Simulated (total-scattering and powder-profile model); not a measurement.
# Phase fractions by powder diffraction: TiO₂ and Ti

Simulated scans for Mo Kα₁ and Kα₂ radiation of powders mixed from TiO₂ (P4₂/mnm) and Ti (P6₃/mmc). The ticks mark the lines of each phase that reach 3 % of its strongest.

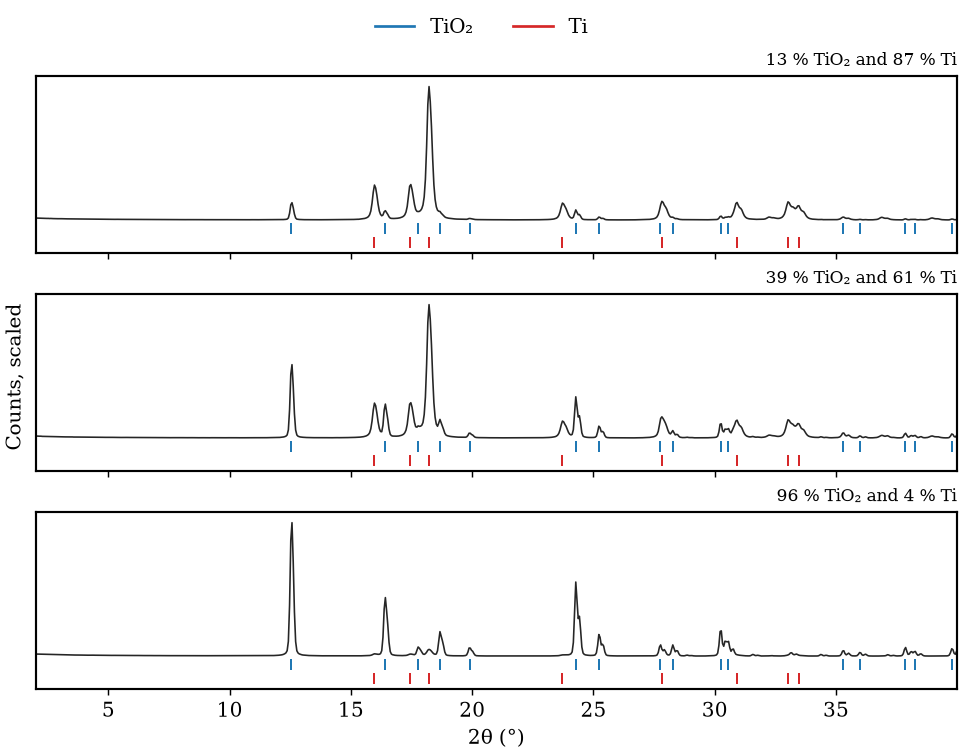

With 4 % by weight, Ti shows itself at 18.2° by (101), which reaches 5 % of the highest peak. With 13 % by weight, TiO₂ shows itself at 12.5° by (110), which reaches 13 % of the highest peak. Equal weights don't give equal lines: heights depend on what each structure scatters, on how many lines share it, and on how wide the lines are.
